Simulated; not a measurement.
# NH4Br (P-43m): the dielectric response by several routes

Aim: the electronic dielectric constant of NH4Br (P-43m) by perturbation theory and the RPA step of G0W0.

Method: linear response on PBE, plane waves, PAW.

## 1. Starting point

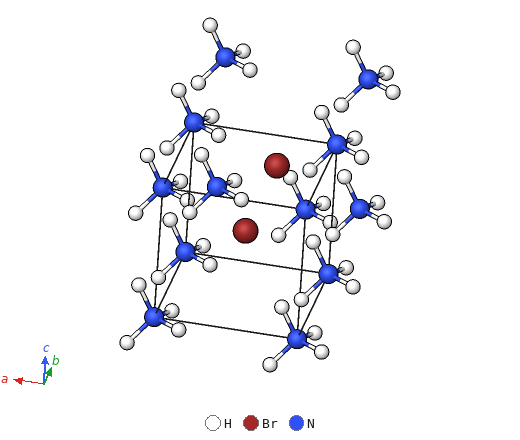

Start, viewed from a free direction; hydrogen white, bromine red, nitrogen blue. 1×2×1 cells are drawn. Some periodic images of atoms are drawn too.

Coordinates:

```cif
data_structure
_symmetry_space_group_name_H-M 'P-43m'
_symmetry_Int_Tables_number 215
_cell_length_a 4.0000
_cell_length_b 4.0000
_cell_length_c 4.0000
_cell_angle_alpha 90.000
_cell_angle_beta 90.000
_cell_angle_gamma 90.000
_cell_volume 64.00
loop_
_atom_site_label
_atom_site_type_symbol
_atom_site_symmetry_multiplicity
_atom_site_Wyckoff_symbol
_atom_site_fract_x
_atom_site_fract_y
_atom_site_fract_z
_atom_site_occupancy
H1 H 4 e 0.14800 0.14800 0.14800 1
Br1 Br 1 b 0.50000 0.50000 0.50000 1
N1 N 1 a 0.00000 0.00000 0.00000 1
```

The cell and positions come from the Crystallography Open Database and are kept as given unless a step says otherwise. The default PAW set here is soft_2. Its files were made with PBE.

## 2. Response to a homogeneous field

ε∞ sets how strongly the crystal screens. Perturbation theory gives it with local fields and without a sum over empty bands.

This step: dielectric response by perturbation theory, PBE, plane waves, PAW.

Contents of input.yaml:

```yaml
crystal:
  lattice:
    - [4.0, 0.0, 0.0]
    - [0.0, 4.0, 0.0]
    - [0.0, 0.0, 4.0]
  atoms:
    - { symbol: H, position: [0.148, 0.148, 0.148] }
    - { symbol: H, position: [0.148, 0.852, 0.852] }
    - { symbol: H, position: [0.852, 0.852, 0.148] }
    - { symbol: H, position: [0.852, 0.148, 0.852] }
    - { symbol: Br, position: [0.5, 0.5, 0.5] }
    - { symbol: "N", position: [0.0, 0.0, 0.0] }
kpoints:
  mp_grid: { grid: [6, 6, 6] }
hamiltonian:
  xc: pbe
scf:
  occupations: { method: fixed }
dielectric: {}
```

Launch:

```console
> dft run input.yaml --threads 3 --pin off --max-ram 64512MiB --backend cuda --events-out ev --progress --plain --runs-dir out --devices 1 --max-vram 24GiB  # rebuilt from the run's record
```

Numbers of over 12 decimals in the logs are rounded to 6 here.

What it wrote:

```text
GPUs: using 1 of 1 available (devices: 1).
Engine: dft, x86_64-unknown-linux-gnu
Pseudopotentials: kind: paw
Pseudopotential: H, paw, valence charge 1, recommended cutoff 420 eV (normal), H.paw
Pseudopotential: Br, paw, valence charge 7, recommended cutoff 420 eV (normal), Br.paw
Pseudopotential: N, paw, valence charge 5, recommended cutoff 420 eV (normal), N.paw
Functional definition: PBE
  parameter kappa = 0.804
  parameter beta = 0.066725
  exchange = pbe_x(kappa = kappa, mu = beta*pi^2/3)
  correlation = pbe_c(beta = beta)
device memory: the entry about to start is reckoned to put 1.1 GiB on a device that reports 60.1 GiB free (of which the cap on the GPU budget leaves the run 24.0 GiB)
GPU FFT provider: cuFFT
GPU libraries: cuBLAS 13.8.2, cuFFT 12.4.0, cuSOLVER 12.3.4
Crystal: 6 atoms, lattice volume = 64.000 Å³
Basis set: ecut = 420 eV, 1237 PW (Γ), exchange–correlation on 54×54×54 points (8 copies of the dense FFT grid, shifted against one another)
Bands: 14, of which v1, the nominal top of the filled ones, is band 8 counted from 1 (7 counted from 0)
Symmetry: 24 space group operations
k-points: 52 of 216 (irreducible under 4 space group operations, time reversal used)
Non-local potential: H, projectors of the file, l = 0: 2, l = 1: 1
Non-local potential: Br, projectors of the file, l = 0: 2, l = 1: 2, l = 2: 2
Non-local potential: N, projectors of the file, l = 0: 2, l = 1: 2, l = 2: 1
PAW form: soft (Blöchl's): semilocal exchange-correlation on the pseudo side does not see the compensation charge
PAW one-centre angular grid: H, 110 points (default); XC on 64 Gauss nodes
PAW one-centre angular grid: Br, 110 points (default); XC on 64 Gauss nodes
PAW one-centre angular grid: N, 110 points (default); XC on 64 Gauss nodes
Initial density: superposition of atomic densities (neutral atoms: chi_scale 0, normalization atom), corrected by the library's trained network
Initial wavefunctions: pseudopotential atomic-orbital guess
GPU buffer pool allocated for 19683 grid points (all kernels)
GPU transforms: local potential and band sums: pruned to the plane-wave sphere, on 27×27×27
Functional: x = pbe(κ = 0.804, μ = 0.219515), c = pbe(β = 0.066725)
SCF iter   1: F=—  HF=-3233.834360 eV  |F-HF|=—  |Δ(HF+E_count)|=         —  Δρ=6.71e-4  dr2=1.82e-4  ethr=1.77e-3  ⟨swp⟩=5.9  Hψ=3699  notcnv=0  defer=197
preconditioner: auto → none  [insulator: Δε(μ)=4.217 eV  Ē_g=15.594 eV  n_scr=6 (ndim 8)  ℏωp=18.6 eV  f_vac=0.000  ε∞_Penn≈2.4]
SCF iter   2: F=—  HF=-3233.832771 eV  |F-HF|=—  |Δ(HF+E_count)|=   1.59e-3  Δρ=3.05e-4  dr2=2.99e-5  ethr=1.14e-6  ⟨swp⟩=3.7  Hψ=1976  notcnv=0  defer=201
SCF iter   3: F=—  HF=-3233.831975 eV  |F-HF|=—  |Δ(HF+E_count)|=   7.96e-4  Δρ=1.37e-4  dr2=9.68e-6  ethr=1.87e-7  ⟨swp⟩=2.0  Hψ=1152  notcnv=0  defer=200
SCF iter   4: F=—  HF=-3233.831978 eV  |F-HF|=—  |Δ(HF+E_count)|=   2.92e-6  Δρ=4.40e-5  dr2=9.67e-7  ethr=6.05e-8  ⟨swp⟩=2.0  Hψ=986  notcnv=0  defer=150
SCF iter   5: F=—  HF=-3233.832000 eV  |F-HF|=—  |Δ(HF+E_count)|=   2.18e-5  Δρ=1.07e-5  dr2=3.92e-8  ethr=6.04e-9  ⟨swp⟩=2.0  Hψ=933  notcnv=0  defer=106
SCF iter   6: F=—  HF=-3233.832000 eV  |F-HF|=—  |Δ(HF+E_count)|=   4.74e-8  Δρ=2.08e-6  dr2=2.93e-9  ethr=2.45e-10  ⟨swp⟩=2.0  Hψ=988  notcnv=0  defer=107
SCF iter   7: F=-3233.832000 eV  HF=-3233.832000 eV  |F-HF|=3.37e-11  |Δ(HF+E_count)|=  1.20e-10  Δρ=2.62e-7  dr2=2.80e-11  ethr=1.00e-12  ⟨swp⟩=7.2  Hψ=3929  notcnv=0
SCF 1 converged in 7 iterations: F = -3233.832000 eV  dr2 = 2.80e-11
  greatest PAW one-centre occupation: 0.914 electrons in one spin orbital (limit 2), on the Br atom at site 4 (counted from 0), in its partial waves of l = 0
the response reads at least the filled bands of the reference SCF and the lowest empty band at each k-point, and that SCF's band table does not vouch for those bands. The notice of the band table in this run's record says why
device memory: the entry about to start is reckoned to put 0.1 GiB on a device that reports 60.1 GiB free (of which the cap on the GPU budget leaves the run 24.0 GiB)
device memory: the entry about to start is reckoned to put 0.8 GiB on a device that reports 60.1 GiB free (of which the cap on the GPU budget leaves the run 24.0 GiB)
DFPT response loops at Γ: preconditioner auto → none (the input reference at scf.mixing.eps_inf says where Resta's filter doesn't serve); β = 0.50; Broyden in place of MSR1
── the response to a field inside a basis, on 6×6×6 k-points: an SCF that follows is theirs, and a resumed run solves both again ──
device memory: the entry about to start is reckoned to put 0.2 GiB on a device that reports 60.0 GiB free (of which the cap on the GPU budget leaves the run 24.0 GiB)
GPU FFT provider: cuFFT
GPU libraries: cuBLAS 13.8.2, cuFFT 12.4.0, cuSOLVER 12.3.4
Bands: 9, of which v1, the nominal top of the filled ones, is band 8 counted from 1 (7 counted from 0)
k-points: 10 of 216 (time reversal used)
Initial density: handed on by an earlier stage of this run
Initial wavefunctions: pseudopotential atomic-orbital guess (no wavefunctions were taken with the density)
GPU buffer pool allocated for 19683 grid points (all kernels)
GPU transforms: band sums: pruned to the plane-wave sphere, on 27×27×27
Eigensolver: Dense (10 Hₖ)
SCF iter   1: F=—  HF=-3233.836441 eV  |F-HF|=—  |Δ(HF+E_count)|=         —  Δρ=4.17e-4  dr2=1.64e-5  ethr=1.00e-1
preconditioner: auto → none  [insulator: Δε(μ)=4.881 eV  Ē_g=13.472 eV  n_scr=6 (ndim 8)  ℏωp=18.6 eV  f_vac=0.000  ε∞_Penn≈2.9]
SCF iter   2: F=—  HF=-3233.836459 eV  |F-HF|=—  |Δ(HF+E_count)|=   1.78e-5  Δρ=2.09e-4  dr2=4.31e-6  ethr=1.03e-7
SCF iter   3: F=—  HF=-3233.836466 eV  |F-HF|=—  |Δ(HF+E_count)|=   7.06e-6  Δρ=6.22e-5  dr2=1.96e-6  ethr=2.69e-8
SCF iter   4: F=-3233.836465 eV  HF=-3233.836465 eV  |F-HF|=4.00e-9  |Δ(HF+E_count)|=   4.47e-7  Δρ=5.24e-6  dr2=6.74e-9  ethr=1.23e-8
SCF 1 converged in 4 iterations: F = -3233.836465 eV  dr2 = 6.74e-9
device memory: the entry about to start is reckoned to put 0.1 GiB on a device that reports 59.9 GiB free (of which the cap on the GPU budget leaves the run 24.0 GiB)
device memory: the entry about to start is reckoned to put 1.1 GiB on a device that reports 59.9 GiB free (of which the cap on the GPU budget leaves the run 23.9 GiB)
DFPT response loops at Γ: mixed as the last ones told, above
SCF converged after 7 iterations
Free energy (F): -3233.832000 eV
Harris-Foulkes:  -3233.832000 eV  (|F-HF|=3.37e-11)
Internal energy: -3233.832000 eV  (E = F + TS)
E sigma→0 (E₀):  -3233.832000 eV
Fermi energy:    1.172341 eV
--- Per-component energies (eV) ---
  E_band       = -94.685236
  E_kinetic    = 321.891105
  E_local      = -642.390965  (includes V_loc(G=0)·N_el)
  E_nonlocal   = 123.267191
  E_hartree    = 181.445136
  E_xc         = -360.075804
  E_vxc        = -225.654180  (∫ρ·V_xc dr)
  E_paw        = -2377.197586  (= ΣΔE_a)
  E_vpaw       = -34.683810  (= ΣTr[D̂ρ^β])
  E_aug_tail   = -0.004877  (compensation charges beyond the density's cutoff)
  E_ewald      = -480.766200
  E_smearing   = -0.000000  (= −TS)
  E_closure    = 0.000000  (closes the sum)
  Σ components = -3233.832000   (vs F -3233.832000, Δ=0.00e0)
--- Band table (eV; the first three rows and the last of 52) ---
  k-point 0: bands = [... 4 lower, -6.5330, 1.0874, 1.0874, 1.0874, 5.3953, 8.1396, 8.1396, 10.9338, ... 2 higher]
  k-point 1: bands = [... 4 lower, -6.5142, 0.5237, 1.0580, 1.0580, 6.0492, 8.3925, 8.7633, 10.8188, ... 2 higher]
  k-point 2: bands = [... 4 lower, -6.4749, -0.3329, 0.9968, 0.9968, 7.3020, 9.1454, 9.6600, 10.6951, ... 2 higher]
  k-point 51: bands = [... 4 lower, -6.7485, -0.2666, -0.2666, -0.2666, 9.0486, 9.0486, 9.0486, 11.3784, ... 2 higher]
--- Dielectric response (ions clamped): 3 representative field directions + reference, inside a basis on a mesh of 216 k-points (Σ response iterations 12) ---
  ε∞ (high-frequency dielectric tensor):
        3.096684    -0.000000     0.000000
       -0.000000     3.096684    -0.000000
        0.000000    -0.000000     3.096684
  Born effective charges Z* (e; rows j = field, columns β = displacement):
    site 0:
         0.54623    0.27765    0.27765
         0.27765    0.54623    0.27765
         0.27765    0.27765    0.54623
    site 1:
         0.54623   -0.27765   -0.27765
        -0.27765    0.54623    0.27765
        -0.27765    0.27765    0.54623
    site 2:
         0.54623    0.27765   -0.27765
         0.27765    0.54623   -0.27765
        -0.27765   -0.27765    0.54623
    site 3:
         0.54623   -0.27765    0.27765
        -0.27765    0.54623   -0.27765
         0.27765   -0.27765    0.54623
    site 4:
        -1.24649    0.00000   -0.00000
        -0.00000   -1.24649    0.00000
        -0.00000    0.00000   -1.24649
    site 5:
        -0.93843    0.00000   -0.00000
         0.00000   -0.93843    0.00000
        -0.00000    0.00000   -0.93843
  Z* charge neutrality: 2.897e-3 e pre-enforcement
  solved inside a basis spanned on kpoints, on 6×6×6 k-points, its susceptibility summed on 10×10×10: ε∞ is read to err by 9.2e-3, Z* by 8.7e-3 e (field_mesh: kpoints solves on kpoints); Z* is corrected for what the basis lacks
```

Wall time 5 s (1 × NVIDIA H100 80GB HBM3 (shared by 3 runs) with 3 threads of AMD EPYC 7R13 (Zen 3), shared host); peak memory 1.1 GiB.

The column dr2 measures how far the density is from self-consistency, as an energy; F and HF (Harris–Foulkes) agree once it is small.

This step gave:

| Quantity | Value |
| --- | --- |
| stated error of ε∞ | 0.0092 |

One over ε∞ averages 0.32, somewhat over the quarter of exact exchange in PBE0.

High-frequency dielectric tensor:

```
3.10 0.00 0.00
0.00 3.10 0.00
0.00 0.00 3.10
```

Born effective charge (e), principal values of the symmetric part by kind of site:

```
atom  atoms with these values    low  middle   high   mean
  H1                        4   0.27    0.27   1.10   0.55
 Br5                        1  -1.25   -1.25  -1.25  -1.25
  N6                        1  -0.94   -0.94  -0.94  -0.94
```

In full for Br5:

```
-1.25  0.00  0.00
 0.00 -1.25  0.00
 0.00  0.00 -1.25
```

## 3. RPA screening from the G0W0 run

G0W0 replaces the xc potential by the self-energy, built once from these orbitals. Only a window of levels is corrected, while the sums run over the empty bands that the input names.

This step: G0W0 on PBE, plane waves, PAW.

input.yaml, as its differences from that of step 2:

```diff
@@ -13,3 +13,3 @@
 kpoints:
-  mp_grid: { grid: [6, 6, 6] }
+  mp_grid: { grid: [4, 4, 4] }
 hamiltonian:
@@ -18,2 +18,7 @@
   occupations: { method: fixed }
-dielectric: {}
+gw:
+  n_empty_bands: 411
+  ecut_chi: 200.0
+  qp_bands: [v2, c2]
+  qp_kpoints: band_edges
+  screening: { model: contour_deformation }
```

What it wrote:

```text
GPUs: using 1 of 1 available (devices: 1).
[...]
GPU FFT provider: cuFFT
GPU libraries: cuBLAS 13.8.2, cuFFT 12.4.0, cuSOLVER 12.3.4
Crystal: 6 atoms, lattice volume = 64.000 Å³
Basis set: ecut = 420 eV, 1237 PW (Γ)
Bands: 14, of which v1, the nominal top of the filled ones, is band 8 counted from 1 (7 counted from 0)
[... 1 set-up line as in the run before ...]
[...]
k-points: 10 of 64 (time reversal used)
[...]
1    10      8.7089    -3.1825    -3.5713    -7.2370  0.8460     9.1941     9.1920  root
[...]
9     7     -0.2638   -18.0944     2.3277   -13.8984  0.7892    -2.1862    -2.1321  root
     9     8     -0.2638   -18.0944     2.3277   -13.8984  0.7892    -2.1862    -2.1321  root
     9     9      9.0492    -5.5747    -3.9508   -10.4173  0.8275     9.9492     9.9410  root
     9    10      9.0492    -5.5747    -3.9508   -10.4173  0.8275     9.9492     9.9410  root
[key lines of the parts left out:]
SCF converged after 6 iterations
Free energy (F): -3233.829217 eV
Fermi energy:    1.175574 eV
```

Run time: 16 s. Hardware: 1 × NVIDIA H100 80GB HBM3 (shared by 3 runs) with 3 threads; peak memory 1.4 GiB; 16 s of CPU time.

This step gave:

```
bands summed                                 : 419
RPA ε∞ on this mesh (eigenvalues)            : 2.906, 2.906, 2.906
plane waves in the screening matrix          : 437
G0W0 gap on the mesh                         : 6.667 eV
k of the valence top                         : 0, -0.5, -0.5
k of the conduction bottom                   : 0, 0, 0
starting gap on the mesh                     : 4.221 eV
least direct G0W0 gap on the computed points : 6.747 eV
```

The gap on the mesh goes from 4.22 eV to 6.67 eV, a correction of +2.45 eV. Between the two edge states, bare exchange in place of the xc potential would open the gap by 7.97 eV, and correlation takes back 5.53 eV.

Mean over the mesh in bins of 0.25 1/Å. Table of static inverse dielectric function, diagonal by length of q+G:

| length of q+G (Å⁻¹) | static inverse dielectric function, diagonal |
| --- | --- |
| 0.50 | 0.397 |
| 1.25 | 0.545 |
| 2.03 | 0.716 |
| 2.75 | 0.826 |
| 3.49 | 0.892 |
| 4.26 | 0.935 |
| 5.01 | 0.961 |
| 5.74 | 0.977 |
| 6.49 | 0.987 |
| 7.19 | 0.993 |

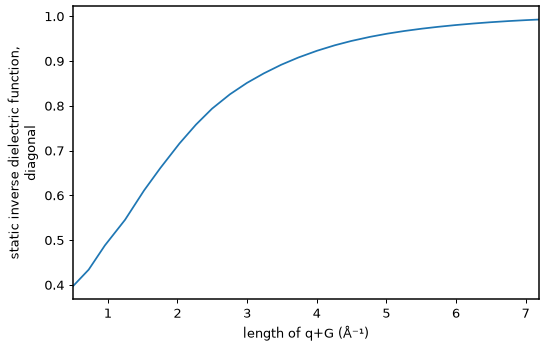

Static inverse dielectric function, diagonal against length of q+G.

## 4. The values together

Times are wall times on 1 × NVIDIA H100 80GB HBM3 (shared by 3 runs) with 3 threads of AMD EPYC 7R13 (Zen 3), shared host, good to a factor of about two.

```
                                          method                            mesh  ε∞, low  middle  high  mean  time
perturbation theory (local fields and xc kernel)  6×6×6 (response on 216 points)     3.10    3.10  3.10  3.10   5 s
           RPA with local fields, on the GW mesh                           4×4×4     2.91    2.91  2.91  2.91  16 s
```

## 5. What came out

```json
{
  "perturbation theory (local fields and xc kernel)": "3.10, 3.10, 3.10",
  "RPA with local fields, on the GW mesh": "2.91, 2.91, 2.91"
}
```

In words: Mean Born effective charge: H1 0.55, Br5 -1.25, N6 -0.94 e. The RPA values on the 4×4×4 mesh average 0.94 times those of perturbation theory (means 2.91 and 3.10). Without the xc kernel RPA should lie a little lower, as the mean does. PBE usually puts the gap too low, which tends to raise ε∞. Ions are clamped, so the lattice part of the static constant is not in these numbers.

[Paths, hosts, dates, memory and timing lines, banners, echoed tables and standing remarks are left out of the program output.]

[Logs are printed without paths, hosts, clocks, repeated set-up lines and the standing remarks that a program may print on its own settings, such as how far it seeks lower states.]

[Runs of the session that timed out or met a known fault of the program may be left out.]

[Cells called generated may have been cut or substituted from an entry of the Crystallography Open Database or the Materials Project.]

[Hosts, paths, dates, database ids (printed as entryN), source tags and the programs' standing remarks are cut or masked in the printed files.]
